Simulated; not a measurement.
# Where Ti_Si puts its levels in the gap of Si3N4 (P6_3/m), part 2 of 2

Charge states of Ti_Si in Si3N4 (P6_3/m), set against the band edges. Model: a cell of 126 host atoms with 1 Si taken out and 1 Ti put in.

Place-levels on PBEsol runs: charge-transition levels and formation energies with image-charge correction and potential alignment at the atomic sites; PAW set soft_1.

So far: Set-up; What was run first; Levels against the band edges, PBEsol.

### Step 3. Levels against the band edges, PBEsol (continued)

Levels between the charges placed, in eV above the valence top:

|  | gap (eV) | (0/−1) |
| --- | --- | --- |
| PBEsol | 4.19 | 3.13 |

Corrections by state:

| charge | moment (μB) | image terms and alignment (eV) | band filling (eV) | ε used | over the lowest of its charge, as the program ranks them, band filling apart (eV) |
| --- | --- | --- | --- | --- | --- |
| 0 | 0.0 | 0.000 | - | - | 0.000 |
| −1 | 1.0 | 0.116 | - | principal values (8.25, 8.29, 8.29) | 0.000 |

The charged structures listed were also run neutral, and place-levels reads from each pair, by the potential or the spins, how wide the charge is by which they differ; that can be the carrier of either run.

| charge | rms radius (Å) | spread where it is widest against the cell (Å) | wide from (Å) | reading |
| --- | --- | --- | --- | --- |
| −1 | 2.1 | 1.06 | 1.51 | narrow |

The neutral runs of these pairs need not share the spin of the lowest neutral state, and very wide values only mean spread over the cell.

From the program's caveats on the states, each cut to its opening words:

- charge −1 (1 μB): flagged: stability check not made

The host's formation energy from the elements is -1.218 eV per atom; it sets how far the chemical potentials can move.

Limit set by the element alone; other compounds of these elements are not counted. Chemical potentials from the elements' reference states: N 0.00 eV, Si -2.84 eV, Ti 0.00 eV. Formation energies (N-rich), with the Fermi level at the valence top and at the conduction bottom (gap 4.19 eV):

| charge | at valence top (eV) | at conduction bottom (eV) | correction included (eV) |
| --- | --- | --- | --- |
| 0 | -2.51 | -2.51 | 0.00 |
| −1 | 0.61 | -3.57 | 0.12 |

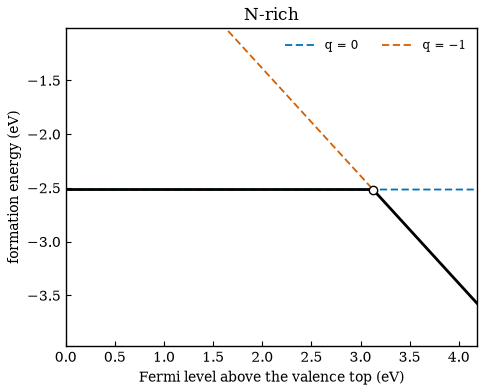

Formation energy against Fermi level; the thick line follows the lowest charge state and circles mark the transition levels.

Limit set by the element alone; other compounds of these elements are not counted. Chemical potentials from the elements' reference states: Si 0.00 eV, N -2.13 eV, Ti 0.00 eV. Formation energies (Si-rich), with the Fermi level at the valence top and at the conduction bottom (gap 4.19 eV):

| charge | at valence top (eV) | at conduction bottom (eV) | correction included (eV) |
| --- | --- | --- | --- |
| 0 | 0.33 | 0.33 | 0.00 |
| −1 | 3.45 | -0.73 | 0.12 |

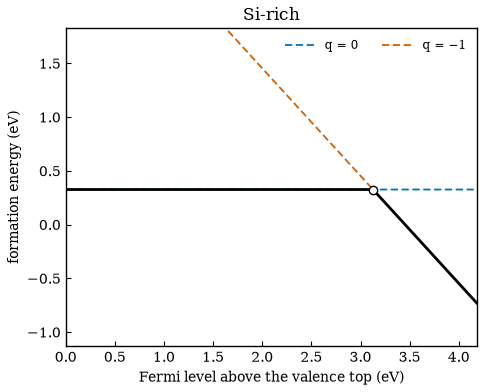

Formation energy against Fermi level; the thick line follows the lowest charge state and circles mark the transition levels.

Charge transition levels, in eV, zero at the valence-band top of the host:

|  | conduction bottom | valence top |
| --- | --- | --- |
| Ti_Si | 4.19 | 0.00 |

|  | level | energy (eV) |
| --- | --- | --- |
| Ti_Si | (0/−1) | 3.13 |

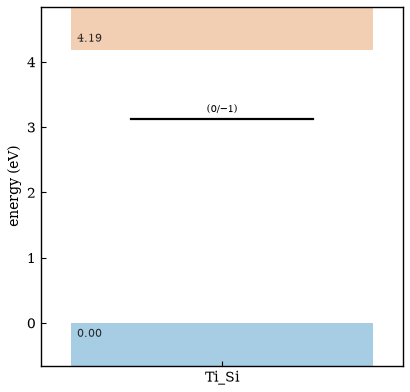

Charge transition levels. Shaded: valence and conduction bands.

### Step 4. The same at the relaxations' own k-points

The relaxations' own energies give the levels at their sampling, for comparison.

Contents of levels.relax_mesh.yaml:

```yaml
host:
  run: host.relax.run
  levels_from: { run: edges.relax.run }
states: [qm1_M1.relax.run, q0.relax.run]
chemical_potentials:
  Si:
    energy: -621.49341
    dataset: <sha256 of the dataset>
  Ti:
    energy: -2473.899945
    dataset: <sha256 of the dataset>
```

Launch:

```
$ dft place-levels levels.relax_mesh.yaml -- --threads 4 --pin off --max-ram 15073MiB
```

Output:

```text
(0/-1) 3.126 eV above the valence edge, 1.061 eV under the conduction edge
formation energy of charge 0: +0.325 eV with the Fermi level at the valence edge
formation energy of charge -1: +3.451 eV with the Fermi level at the valence edge
  edges by pbesol of host.levels_from (edges.relax.run), its mesh sampled to repeats of 26.19 Å (the valence edge +0.231 eV and the conduction edge -0.359 eV from those of the host's own run), gap 4.186 eV; the host is sampled to repeats of 15.83 Å
[... the lines on each state left out ...]
```

Run time: 0.15 s. Hardware: 4 threads of Arm Neoverse V1, shared host.

Levels between neighbouring charges, in eV above the valence top:

|  | gap (eV) | (0/−1) |
| --- | --- | --- |
| one point at (¼, ¼, ¼) | 4.19 | 3.13 |
| a 2×2×2 shifted mesh | 4.19 | 3.13 |

Going from one point at (¼, ¼, ¼) to a 2×2×2 shifted mesh moves the levels that carry no band-filling term by up to 0.00 eV and formation energies against the elements by up to 0.00 eV.

### Step 5. What came out

```
gap of the host                                                          : 4.19 eV (PBEsol)
level (0/minus 1)                                                        : 3.13 eV above the valence top
lowest of the charges placed, just above the valence top (0.02 eV)       : 0
lowest of the charges placed, just below the conduction bottom (0.02 eV) : −1
lowest formation energy at mid-gap of the charges run, N-rich            : -2.51 eV
lowest formation energy at mid-gap of the charges run, Si-rich           : 0.33 eV
```

What this shows: Of the charges placed (−1 and 0), the lowest changes at 3.13 eV (0/−1) above the valence top, in a gap of 4.19 eV. Charges above 0 and below −1 were not placed, so these runs say nothing of levels that involve them. States placed: 0 at 0 μB; −1 at 1 μB. Other spin states or structures, where not listed, weren't placed. Ti is taken at its element; compounds, which aren't counted here, bound the chemical potentials and would shift these formation energies. The lowest formation energy (N-rich) is negative across the gap, so the defect would form by itself: these chemical potentials lie beyond what competing compounds allow, or the host is unstable against it. Going from one point at (¼, ¼, ¼) to a 2×2×2 shifted mesh moves the levels that carry no band-filling term by up to 0.00 eV and formation energies against the elements by up to 0.00 eV. Keep in mind: the images are only 8.7 Å apart; PBEsol makes the gap too small and tends to spread out bound carriers; where a gas molecule sets a chemical potential or the host's formation energy, its binding is uncorrected.

[Logs are printed without paths, hosts, clocks, repeated set-up lines and the standing remarks that a program may print on its own settings, such as how far it seeks lower states.]

[Hosts, paths, dates, database ids (printed as entryN), source tags and the programs' standing remarks are cut or masked in the printed files.]

[Where a table of states has a column of steps, it counts the stored structures, which are thinned; the runs took as many ionic steps or more.]

[A defect's name tells the site on which it was built; relaxed atoms can leave that site.]

[For some hosts the program warned that the k-mesh of the response run may be too coarse for force constants and the static dielectric constant; such warnings are not shown here.]
